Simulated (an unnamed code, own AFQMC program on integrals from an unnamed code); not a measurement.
# BGeH (triplet): AFQMC on the coupled-cluster ladder at angle Ge1–B2–H3 = 180.0°, cc-pVDZ

Aim: compute BGeH (triplet) with auxiliary-field quantum Monte Carlo on the same integrals as coupled cluster, and set the energies side by side.

Program: unnamed code, Gaussian basis, and an in-house AFQMC program on its integrals; all values are calculated. Level of theory: cc-pVDZ, frozen cores. These are calculated values, not measurements.

Plan: PBE (unrestricted); r2SCAN (unrestricted); PBE0 (unrestricted); B3LYP (unrestricted); wB97M-V (unrestricted); B2PLYP (unrestricted); CCSD(T) on ROHF; CCSDT(Q) on ROHF; Phaseless AFQMC, single-determinant trial on ROHF; Free-projection AFQMC, CISD trial on ROHF; CCSD(T) on UHF; CCSDT(Q) on UHF; Phaseless AFQMC, CISD trial on UHF; Phaseless AFQMC, single-determinant trial on UHF; Free-projection AFQMC, CISD trial on UHF; Phaseless AFQMC, CISD trial on UHF.

8 further runs of the same task are left out: 8 that didn't finish.

## 1. The system

The geometry derives from a PBE0/def2-TZVP stationary point (not a proven minimum). One angle is set to the value named; bond lengths are kept. No spin-orbit coupling is included. The filled d shell of Ge may be among the frozen orbitals whatever the setting's name suggests; the logs give the count.

3 atoms, charge 0, spin multiplicity 3.

Atoms are counted from 1 here; the program's logs count them from 0.

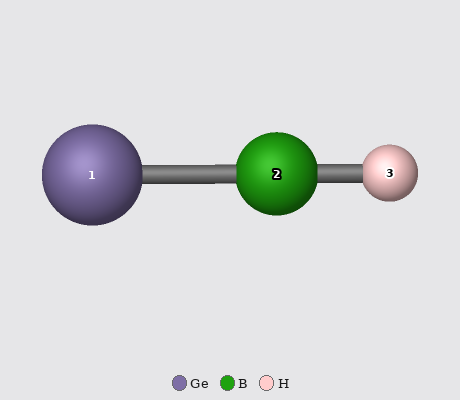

The structure; germanium purple, boron green, hydrogen pink; atoms are numbered from 1 in the order of the file.

Geometry (Å):

```
atom   x (Å)   y (Å)    z (Å)
 Ge1  0.0000  0.0000   1.6897
  B2  0.0000  0.0000  -0.2506
  H3  0.0000  0.0000  -1.4391
```

## 2. PBE (unrestricted)

File in.yaml:

```yaml
crystal:
  periodic: [false, false, false]
  atoms:
    - {symbol: Ge, position_ang: [0.000000, 0.000000, 1.689721]}
    - {symbol: B, position_ang: [0.000000, 0.000000, -0.250601]}
    - {symbol: H, position_ang: [0.000000, 0.000000, -1.439120]}
basis:
  gaussian: {orbitals: cc-pVDZ}
magnetization: {spin_polarized: true, initial_magnetization: 2}
hamiltonian: {xc: {name: PBE}}
output: {orbitals: {seedname: orbitals}}
```

Launch:

```console
> dft run in.yaml --threads 1 --pin off --events-out ev --progress --plain --max-ram 1382MiB
```

The log of the run:

```text
Functional definition: PBE
  name "PBE"
  cite "Perdew, Burke & Ernzerhof, Phys. Rev. Lett. 77, 3865 (1996) doi:10.1103/PhysRevLett.77.3865"
  parent pbe
  parameter kappa = 0.804
  parameter beta = 0.06672455060314922
  exchange = pbe_x(kappa = kappa, mu = beta*pi^2/3)
  correlation = pbe_c(beta = beta)
587 factors; their error is unknown
mean field evaluation 1: about -57194.4613 eV, gradient 1.8e1 eV
mean field evaluation 2: about -57187.2887 eV, gradient 3.0e1 eV
mean field evaluation 4: about -57197.1531 eV, gradient 9.7e-1 eV
mean field evaluation 8: about -57197.1449 eV, gradient 1.6e-2 eV
mean field evaluation 16: about -57197.1449 eV, gradient 3.8e-5 eV
mean field -57197.14490572 eV, -2101.9563056678 hartree, gradient 3.8e-5 eV, S^2 2.005801; 0 other end points of the search recorded, 0 dependent functions left out
reference -57197.14493243 eV, -2101.9563066494 hartree; 20, 18 occupied and 26, 28 virtual orbitals, 587 factors
Total energy: -57197.14493243 eV, -2101.9563066494 hartree
```

Wall time 0.6 s (1 thread of Intel Xeon 6975P-C (Granite Rapids), shared host).

From the report: ⟨S²⟩ of the determinant 2.006 (pure triplet: 2.00).

## 3. r2SCAN (unrestricted)

in.yaml: that of step 2 with these lines changed.

```diff
@@ -9,3 +9,2 @@
 magnetization: {spin_polarized: true, initial_magnetization: 2}
-hamiltonian: {xc: {name: PBE}}
-output: {orbitals: {seedname: orbitals}}
+hamiltonian: {xc: {name: r2SCAN}}
```

Launched as before.

The log of the run:

```text
Functional definition: r2SCAN
  name "r2SCAN"
  cite "Furness, Kaplan, Ning, Perdew & Sun, J. Phys. Chem. Lett. 11, 8208 (2020) doi:10.1021/acs.jpclett.0c02405"
  cite "Furness, Kaplan, Ning, Perdew & Sun, J. Phys. Chem. Lett. 11, 9248 (2020) doi:10.1021/acs.jpclett.0c03077"
  parent r2scan
  parameter k0 = 0.174
  parameter k1 = 0.065
  parameter a1 = 4.9479
  exchange = r2scan_x(k0 = k0, k1 = k1, a1 = a1)
  correlation = r2scan_c
587 factors; their error is unknown
mean field evaluation 1: about -57204.3408 eV, gradient 1.4e1 eV
mean field evaluation 2: about -57200.4658 eV, gradient 2.3e1 eV
mean field evaluation 4: about -57206.0815 eV, gradient 6.1e-1 eV
mean field evaluation 8: about -57206.0711 eV, gradient 3.4e-2 eV
mean field -57206.07115389 eV, -2102.2843392379 hartree, gradient 8.4e-5 eV, S^2 2.012381; 0 other end points of the search recorded, 0 dependent functions left out
reference -57206.07116326 eV, -2102.2843395820 hartree; 20, 18 occupied and 26, 28 virtual orbitals, 587 factors
Total energy: -57206.07116326 eV, -2102.2843395820 hartree
```

Run time: 1.5 s. Hardware: 1 thread of Intel Xeon 6975P-C (Granite Rapids), shared host.

From the report: ⟨S²⟩ of the determinant 2.012 (pure triplet: 2.00).

## 4. PBE0 (unrestricted)

in.yaml: that of step 3 with these lines changed.

```diff
@@ -9,2 +9,3 @@
 magnetization: {spin_polarized: true, initial_magnetization: 2}
-hamiltonian: {xc: {name: r2SCAN}}
+hamiltonian: {xc: {name: PBE0}}
+output: {orbitals: {seedname: orbitals}}
```

Launched as before.

The log of the run:

```text
Functional definition: PBE0
  name "PBE0"
  cite "Adamo & Barone, J. Chem. Phys. 110, 6158 (1999) doi:10.1063/1.478522"
  cite "Perdew, Burke & Ernzerhof, Phys. Rev. Lett. 77, 3865 (1996) doi:10.1103/PhysRevLett.77.3865"
  parent pbe
  parameter a = 0.25
  parameter kappa = 0.804
  parameter beta = 0.06672455060314922
  exchange = (1 - a)*pbe_x(kappa = kappa, mu = beta*pi^2/3) + a*exact_x
  correlation = pbe_c(beta = beta)
506 factors; integrals over basis functions are off by at most 1.0e-3 eV
mean field evaluation 1: about -57197.5512 eV, gradient 1.2e1 eV
mean field evaluation 2: about -57196.4365 eV, gradient 1.6e1 eV
mean field evaluation 4: about -57198.7171 eV, gradient 3.5e-1 eV
mean field evaluation 8: about -57198.7425 eV, gradient 1.3e-2 eV
mean field evaluation 16: about -57198.7425 eV, gradient 1.9e-5 eV
mean field -57198.74250318 eV, -2102.0150162917 hartree, gradient 1.9e-5 eV, S^2 2.006830; 0 other end points of the search recorded, 0 dependent functions left out
reference -57198.74252329 eV, -2102.0150170308 hartree; 20, 18 occupied and 26, 28 virtual orbitals, 506 factors
Total energy: -57198.74252329 eV, -2102.0150170308 hartree
```

It took 0.75 s on 1 thread of Intel Xeon 6975P-C (Granite Rapids), shared host.

From the report: ⟨S²⟩ of the determinant 2.007 (pure triplet: 2.00).

## 5. B3LYP (unrestricted)

in.yaml: that of step 4 with these lines changed.

```diff
@@ -9,3 +9,2 @@
 magnetization: {spin_polarized: true, initial_magnetization: 2}
-hamiltonian: {xc: {name: PBE0}}
-output: {orbitals: {seedname: orbitals}}
+hamiltonian: {xc: {name: B3LYP}}
```

Launched as before.

The log of the run (excerpt; [...] marks lines left out):

```text
Functional definition: B3LYP
  name "B3LYP"
  cite "Stephens, Devlin, Chabalowski & Frisch, J. Phys. Chem. 98, 11623 (1994) doi:10.1021/j100096a001"
  cite "Becke, Phys. Rev. A 38, 3098 (1988) doi:10.1103/PhysRevA.38.3098"
  cite "Lee, Yang & Parr, Phys. Rev. B 37, 785 (1988) doi:10.1103/PhysRevB.37.785"
  cite "Vosko, Wilk & Nusair, Can. J. Phys. 58, 1200 (1980) doi:10.1139/p80-159"
[...]
506 factors; integrals over basis functions are off by at most 1.0e-3 eV
[...]
mean field -57208.28088668 eV, -2102.3655454200 hartree, gradient 2.3e-5 eV, S^2 2.004445; 0 other end points of the search recorded, 0 dependent functions left out
reference -57208.28106438 eV, -2102.3655519504 hartree; 20, 18 occupied and 26, 28 virtual orbitals, 506 factors
Total energy: -57208.28106438 eV, -2102.3655519504 hartree
```

Run time: 0.87 s. Hardware: 1 thread of Intel Xeon 6975P-C (Granite Rapids), shared host.

From the report: ⟨S²⟩ of the determinant 2.004 (pure triplet: 2.00).

## 6. wB97M-V (unrestricted)

in.yaml: that of step 5 with these lines changed.

```diff
@@ -9,2 +9,3 @@
 magnetization: {spin_polarized: true, initial_magnetization: 2}
-hamiltonian: {xc: {name: B3LYP}}
+hamiltonian: {xc: {name: wB97M-V}}
+output: {orbitals: {seedname: orbitals}}
```

Launched as before.

The log of the run (excerpt; [...] marks lines left out):

```text
Functional definition: wB97M-V
  name "wB97M-V"
  cite "Mardirossian & Head-Gordon, J. Chem. Phys. 144, 214110 (2016) doi:10.1063/1.4952647"
  cite "Becke, J. Chem. Phys. 107, 8554 (1997) doi:10.1063/1.475007"
  cite "Vydrov & Van Voorhis, J. Chem. Phys. 133, 244103 (2010) doi:10.1063/1.3521275"
  # Of w^i u^j: cxij and so on, Table III.
[...]
  gx(w, u) = 1 - cx + cx01*u + cx10*w
  gss(w, u) = css00 + css04*u^4 + css10*w + css20*w^2 + css43*w^4*u^3
  gos(w, u) = cos00 + cos10*w + (cos20 + cos21*u)*w^2 + (cos60 + cos61*u)*w^6
[...]
      + integral(e_c_pw_mod_opposite_spin*gos(b97_w_opposite, b97_u_opposite)) + vv10(b, c)
506 factors; integrals over basis functions are off by at most 1.0e-3 eV
148 factors; integrals over basis functions are off by at most 7.9e-6 eV
[...]
mean field -57203.34132519 eV, -2102.1840198834 hartree, gradient 5.0e-5 eV, S^2 2.003570; 0 other end points of the search recorded, 0 dependent functions left out
reference -57203.34135445 eV, -2102.1840209587 hartree; 20, 18 occupied and 26, 28 virtual orbitals, 506 factors
Total energy: -57203.34135445 eV, -2102.1840209587 hartree
```

It took 2.8 s on 1 thread of Intel Xeon 6975P-C (Granite Rapids), shared host.

From the report: ⟨S²⟩ of the determinant 2.004 (pure triplet: 2.00).

## 7. B2PLYP (unrestricted)

in.yaml: that of step 6 with these lines changed.

```diff
@@ -9,3 +9,3 @@
 magnetization: {spin_polarized: true, initial_magnetization: 2}
-hamiltonian: {xc: {name: wB97M-V}}
-output: {orbitals: {seedname: orbitals}}
+hamiltonian: {xc: {name: B2PLYP}}
+correlation: {electrons: outside_noble_gas}
```

Same command.

The log of the run (excerpt; [...] marks lines left out):

```text
Functional definition: B2PLYP
  name "B2PLYP"
  cite "Grimme, J. Chem. Phys. 124, 034108 (2006) doi:10.1063/1.2148954"
  cite "Becke, Phys. Rev. A 38, 3098 (1988) doi:10.1103/PhysRevA.38.3098"
  cite "Lee, Yang & Parr, Phys. Rev. B 37, 785 (1988) doi:10.1103/PhysRevB.37.785"
[...]
506 factors; integrals over basis functions are off by at most 1.0e-3 eV
[...]
mean field -57193.45419190 eV, -2101.8206744367 hartree, gradient 5.2e-6 eV, S^2 2.007126; 0 other end points of the search recorded, 0 dependent functions left out
15 core orbitals not correlated: weight in the atoms' cores, before any rotation towards them, 0.999 or more for the frozen orbitals, at most 0.000 for the correlated occupied ones
reference -57193.45430621 eV, -2101.8206786374 hartree; 5, 3 occupied and 26, 28 virtual orbitals, 506 factors
second order -4.37551849 eV of doubles, -0.00000000 eV of singles
Total energy: -57194.63569620 eV, -2101.8640939189 hartree
```

Wall time 1 s (1 thread of Intel Xeon 6975P-C (Granite Rapids), shared host).

From the report: ⟨S²⟩ of the determinant 2.007 (pure triplet: 2.00).

## 8. CCSD(T) on ROHF

in.yaml: that of step 7 with these lines changed.

```diff
@@ -8,4 +8,3 @@
   gaussian: {orbitals: cc-pVDZ}
-magnetization: {spin_polarized: true, initial_magnetization: 2}
-hamiltonian: {xc: {name: B2PLYP}}
-correlation: {electrons: outside_noble_gas}
+magnetization: {spin_polarized: false, initial_magnetization: 2}
+correlation: {method: ccsd_t, electrons: outside_noble_gas, hamiltonian_folder: ham}
```

Same command.

The log of the run (excerpt; [...] marks lines left out):

```text
Functional definition: HF
  name "HF"
  cite "Fock, Z. Phys. 61, 126 (1930) doi:10.1007/BF01340294"
  parent pbe
[...]
506 factors; integrals over basis functions are off by at most 1.0e-3 eV
[...]
mean field -57157.92791637 eV, -2100.5151078915 hartree, gradient 3.0e-6 eV, S^2 2.000000; 6 other end points of the search recorded, 0 dependent functions left out
[...]
determinant -57157.92791637 eV, -2100.5151078915 hartree, with singles and doubles -57162.19330304 eV, -2100.6718579606 hartree
determinant -57155.75305615 eV, -2100.4351832527 hartree, with singles and doubles -57160.45332323 eV, -2100.6079148819 hartree
determinant -57155.14389977 eV, -2100.4127971685 hartree, with singles and doubles -57159.16384359 eV, -2100.5605273793 hartree
15 core orbitals not correlated: weight in the atoms' cores, before any rotation towards them, 0.999 or more for the frozen orbitals, at most 0.000 for the correlated occupied ones
reference -57157.92791637 eV, -2100.5151078915 hartree; 5, 3 occupied and 26, 28 virtual orbitals, 506 factors
second order -3.42153523 eV of doubles, -0.04665315 eV of singles
cycle   1  -4.26539199 eV  change   -5.3e-6 eV  update   3.0e-4
[...]
cycle   6  -4.26538781 eV  change   -4.7e-6 eV  update   1.2e-6
perturbative correction -0.15600654 eV, -0.0057331347 hartree
Total energy: -57162.34931072 eV, -2100.6775911370 hartree
```

Wall time 1.6 s (1 thread of Intel Xeon 6975P-C (Granite Rapids), shared host).

From the report: correlation -4.4214 eV; T1 0.020; largest double amplitude 0.10.

This run also writes the integrals to the folder ham.

## 9. CCSDT(Q) on ROHF

in.yaml: that of step 8 with these lines changed.

```diff
@@ -9,2 +9,2 @@
 magnetization: {spin_polarized: false, initial_magnetization: 2}
-correlation: {method: ccsd_t, electrons: outside_noble_gas, hamiltonian_folder: ham}
+correlation: {method: ccsdt_q, electrons: outside_noble_gas}
```

Same command.

The log of the run (excerpt; [...] marks lines left out):

```text
Functional definition: HF
  name "HF"
  cite "Fock, Z. Phys. 61, 126 (1930) doi:10.1007/BF01340294"
  parent pbe
[...]
852 factors; integrals over basis functions are off by at most 1.3e-7 eV
[...]
mean field -57157.92795710 eV, -2100.5151093882 hartree, gradient 2.4e-6 eV, S^2 2.000000; 4 other end points of the search recorded, 0 dependent functions left out
[...]
determinant -57157.92795710 eV, -2100.5151093882 hartree, with singles and doubles -57162.19334447 eV, -2100.6718594830 hartree
determinant -57155.75309617 eV, -2100.4351847232 hartree, with singles and doubles -57160.45336435 eV, -2100.6079163928 hartree
determinant -57155.14394154 eV, -2100.4127987035 hartree, with singles and doubles -57159.16387779 eV, -2100.5605286361 hartree
15 core orbitals not correlated: weight in the atoms' cores, before any rotation towards them, 0.999 or more for the frozen orbitals, at most 0.000 for the correlated occupied ones
reference -57157.92795710 eV, -2100.5151093882 hartree; 5, 3 occupied and 26, 28 virtual orbitals, 852 factors
second order -3.42154168 eV of doubles, -0.04665306 eV of singles
cycle   1  -4.04079208 eV  change   -5.7e-1 eV  update   7.6e-2
[...]
cycle  14  -4.45646801 eV  change   -9.1e-7 eV  update   8.4e-7
perturbative correction -0.00976923 eV, -0.0003590127 hartree
Total energy: -57162.39419434 eV, -2100.6792405795 hartree
```

Wall time 5 s (1 thread of Intel Xeon 6975P-C (Granite Rapids), shared host).

From the report: correlation -4.4662 eV; T1 0.020; largest double amplitude 0.12.

## 10. Phaseless AFQMC, single-determinant trial on ROHF

It reads the integrals that the CCSD(T) run on this determinant wrote.

Launch:

```console
> afqmc ham --method phaseless --trial hf --walkers 120 --populations 1 --least-time 40 --time-step 0.005 --steps-per-block 20 --equilibration-blocks 112 --max-blocks 600 --target-error 0.00102 --factor-cut 1e-05 --start spin_pure --seed 6699 --taylor-order 6
```

The log of the run:

```text
orbitals 31  electrons 5 3  factors 236 of 506
reference energy -2100.51510789 Eh
CCSD correlation -0.15675004 Eh in 10 cycles, weight of the determinant in the CISD state 0.8884
energy of the start -2100.515115 Eh
 block  time / (1/Eh)  mean weight  energy / Eh
     1     0.100  1.0005  -2100.536716
     2     0.200  1.0002  -2100.560871
     3     0.300  1.0004  -2100.575561
     4     0.400  1.0014  -2100.583310
     5     0.500  1.0011  -2100.596912
     6     0.600  1.0008  -2100.610376
     7     0.700  1.0011  -2100.616370
     8     0.800  1.0000  -2100.624026
     9     0.900  1.0018  -2100.633868
    10     1.000  1.0010  -2100.636319
    18     1.800  0.9999  -2100.672820
    35     3.500  0.9992  -2100.689194
    52     5.200  1.0013  -2100.678571
    69     6.900  0.9996  -2100.684064
    86     8.600  1.0011  -2100.676790
   103    10.300  1.0001  -2100.675992
   120    12.000  0.9996  -2100.681312
   137    13.700  1.0012  -2100.671892
   154    15.400  1.0002  -2100.654119
   171    17.100  1.0030  -2100.670187
   188    18.800  0.9998  -2100.668631
   205    20.500  0.9993  -2100.671203
   222    22.200  0.9980  -2100.694459
   239    23.900  1.0009  -2100.699080
   256    25.600  0.9991  -2100.663752
   273    27.300  1.0000  -2100.666983
   290    29.000  1.0006  -2100.690083
   307    30.700  1.0001  -2100.664995
   324    32.400  0.9998  -2100.670076
   341    34.100  1.0002  -2100.667637
   358    35.800  0.9996  -2100.663408
   375    37.500  0.9997  -2100.662196
   392    39.200  0.9991  -2100.649889
   409    40.900  1.0011  -2100.660564
   426    42.600  1.0018  -2100.676948
   443    44.300  0.9993  -2100.657731
   460    46.000  1.0000  -2100.677175
   477    47.700  0.9999  -2100.663712
   494    49.400  1.0003  -2100.662583
   511    51.100  0.9996  -2100.674957
   528    52.800  1.0004  -2100.695732
   545    54.500  1.0004  -2100.669460
   562    56.200  1.0013  -2100.671984
   579    57.900  0.9997  -2100.658923
   596    59.600  1.0004  -2100.662215
   613    61.300  1.0010  -2100.657352
   630    63.000  1.0001  -2100.657605
   647    64.700  0.9999  -2100.682088
   664    66.400  1.0017  -2100.682386
   681    68.100  0.9996  -2100.677435
   698    69.800  0.9988  -2100.681155
blocks merged  error / Eh  count
     1  0.000538  600
     2  0.000732  300
     4  0.000991  150
     8  0.001318  75
    16  0.001633  37
    32  0.001883  18
    64  0.002328  9
energy -2100.672323 +/- 0.001883 Eh
```

Hardware: 1 thread of Intel Xeon 6975P-C (Granite Rapids), shared host.

Energy -57162.2060 ± 0.0512 eV. Caveats: constraint bias not in the error; error above the target. The error still grows with block length (0.0444 to 0.0633 eV), so the bar may be too small.

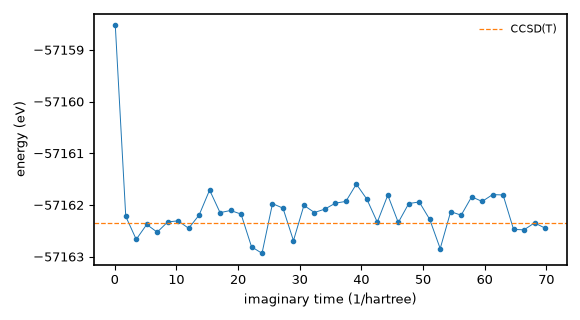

Block energies along the walk.

## 11. Free-projection AFQMC, CISD trial on ROHF

It reads the integrals that the CCSD(T) run on this determinant wrote.

Launch:

```console
> afqmc ham --method free --trial cisd --walkers 60 --time-step 0.03 --max-blocks 80 --target-error 0.00034 --factor-cut 1e-05 --seed 4277 --times 0,0.3,0.6,1.2,1.8,2.4,3.6,4.8,6 --taylor-order 8
```

The log of the run:

```text
orbitals 31  electrons 5 3  factors 236 of 506
reference energy -2100.51510789 Eh
CCSD correlation -0.15675004 Eh in 10 cycles, weight of the determinant in the CISD state 0.8884
repeat  energy at the last time / Eh  error
    10  -2100.678138  0.001154
    20  -2100.679521  0.001156
    30  -2100.679767  0.000889
    40  -2100.679327  0.000678
    50  -2100.679415  0.000634
    60  -2100.679084  0.000563
    70  -2100.679380  0.000534
    80  -2100.679395  0.000514
time / (1/Eh)  energy / Eh  error  mean overlap
  0.00  -2100.671792  0.000074  1.1255
  0.30  -2100.674846  0.000120  1.1309
  0.60  -2100.676572  0.000135  1.1293
  1.20  -2100.678080  0.000173  1.1391
  1.80  -2100.678802  0.000196  1.1317
  2.40  -2100.679210  0.000226  1.1237
  3.60  -2100.679122  0.000279  1.1292
  4.80  -2100.679483  0.000439  1.1449
  6.00  -2100.679395  0.000514  1.1634
energy -2100.679395 +/- 0.000514 Eh
```

Energy -57162.3984 ± 0.0140 eV. Caveats: remainder of the start not in the error; error above the target.

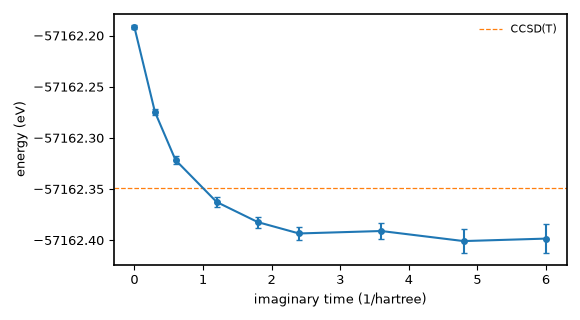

Energy against projection time, with error bars.

## 12. CCSD(T) on UHF

in.yaml: that of step 9 with these lines changed.

```diff
@@ -8,3 +8,3 @@
   gaussian: {orbitals: cc-pVDZ}
-magnetization: {spin_polarized: false, initial_magnetization: 2}
-correlation: {method: ccsdt_q, electrons: outside_noble_gas}
+magnetization: {spin_polarized: true, initial_magnetization: 2}
+correlation: {method: ccsd_t, electrons: outside_noble_gas, hamiltonian_folder: ham}
```

Launch:

```console
> dft run in.yaml --threads 1 --pin off --events-out ev --progress --plain --max-ram 1382MiB
```

The log of the run (excerpt; [...] marks lines left out):

```text
Functional definition: HF
  name "HF"
  cite "Fock, Z. Phys. 61, 126 (1930) doi:10.1007/BF01340294"
  parent pbe
[...]
506 factors; integrals over basis functions are off by at most 1.0e-3 eV
[...]
mean field -57158.02194444 eV, -2100.5185633594 hartree, gradient 3.7e-6 eV, S^2 2.015948; 4 other end points of the search recorded, 0 dependent functions left out
determinant -57158.02194444 eV, -2100.5185633594 hartree, with singles and doubles -57162.19869485 eV, -2100.6720561057 hartree
determinant -57155.86334593 eV, -2100.4392363272 hartree, with singles and doubles -57160.46227841 eV, -2100.6082439788 hartree
determinant -57155.35072809 eV, -2100.4203979691 hartree, with singles and doubles -57159.17094710 eV, -2100.5607884284 hartree
15 core orbitals not correlated: weight in the atoms' cores, before any rotation towards them, 0.999 or more for the frozen orbitals, at most 0.000 for the correlated occupied ones
reference -57158.02194444 eV, -2100.5185633594 hartree; 5, 3 occupied and 26, 28 virtual orbitals, 506 factors
second order -3.36969147 eV of doubles, -0.00000000 eV of singles
cycle   1  -4.17678568 eV  change   -3.5e-5 eV  update   3.0e-4
[...]
cycle   6  -4.17680005 eV  change   -5.2e-6 eV  update   1.5e-6
perturbative correction -0.15314142 eV, -0.0056278434 hartree
Total energy: -57162.35188591 eV, -2100.6776857734 hartree
```

Wall time 1.4 s (1 thread of Intel Xeon 6975P-C (Granite Rapids), shared host).

From the report: ⟨S²⟩ of the determinant 2.016 (pure triplet: 2.00); correlation -4.3299 eV; T1 0.016; largest double amplitude 0.10.

This run also writes the integrals to the folder ham.

(Part 1 of 2 ends here.)
